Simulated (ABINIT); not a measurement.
Two runs on ZnSe (Stilleite).

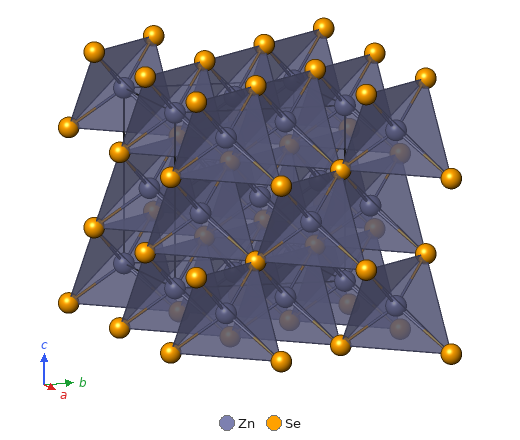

The structure (zinc blue, selenium orange). 2×1×1 conventional cells are drawn. Some periodic images of atoms are drawn too.

```xyz
2
Lattice="0.0000 2.8338 2.8338 2.8338 0.0000 2.8338 2.8338 2.8338 0.0000" Properties=species:S:1:pos:R:3 pbc="T T T"
Zn    0.0000    0.0000    0.0000
Se    1.4169    1.4169    1.4169
```

The cell and positions come from the Crystallography Open Database and are kept as given unless a step says otherwise.

The first (ABINIT, G0W0 on PBE, norm-conserving files, 4×4×4 mesh, 141 bands, screening to 163.3 eV, Godby-Needs plasmon pole) moved the gap on the mesh from 1.29 eV to 2.01 eV.

**Question.** What gap does the second give (ABINIT, evGW on PBE, norm-conserving files, 4×4×4 mesh, 141 bands, screening to 163.3 eV, Godby-Needs plasmon pole, carried to self-consistency)?

2.35 eV, that is +0.34 eV from the first. Updating W too weakens the screening and widens the gap further.

The 4×4×4 mesh is coarse for this cell, which bears on the long-range parts of exchange and screening.

In the updated screening the q = 0 part is built from Kohn-Sham bands under a rigid shift, the other q from the quasiparticle levels.

Wall times in the study that this comes from, which may hold more runs than are used here (ABINIT, PBE, ZnSe, 2 atoms, cutoff 48 Ha), all on 8 MPI ranks of Intel Xeon Platinum 8488C (Sapphire Rapids), shared host:

| run | k-mesh | bands | screening cutoff | frequencies | runs | wall time |
| --- | --- | --- | --- | --- | --- | --- |
| SCF | 6×6×6 | – | – | – | 1 | 17 s |
| states at fixed density | 4×4×4 | 149 | – | – | 1 | 96 s |
| screening | 4×4×4 | 141 | 6 Ha | plasmon pole | 1 | 45 s |
| G0W0 self-energy | 4×4×4 | 141 | 6 Ha | plasmon pole | 1 | 5.5 s |
| screening, one cycle | 4×4×4 | 141 | 6 Ha | plasmon pole | 6 | 9.6 to 35 s each |
| evGW self-energy, one cycle | 4×4×4 | 141 | 6 Ha | plasmon pole | 3 | 1.7 to 2.2 min each |

Each time is that of one step. Some steps read the files of earlier runs, which need not all be listed here.

[Paths, hosts, dates, memory and timing lines, banners, echoed tables and standing remarks are left out of the program output.]

[Logs are printed without paths, hosts, clocks, repeated set-up lines and the standing remarks that a program may print on its own settings, such as how far it seeks lower states.]

[Runs of the session that timed out or met a known fault of the program may be left out.]

[Hosts, paths, dates, database ids (printed as entryN), source tags and the programs' standing remarks are cut or masked in the printed files.]

[G0W0 gaps are taken among the corrected bands and points alone; a level outside them can change the order at an edge.]

[Where the unnamed code stands beside ABINIT at settings called matched, ABINIT's density can come from a denser mesh and the files from another edition; pairs whose starting gaps differed by over 0.03 eV were left out, so agreement reads better than it is.]
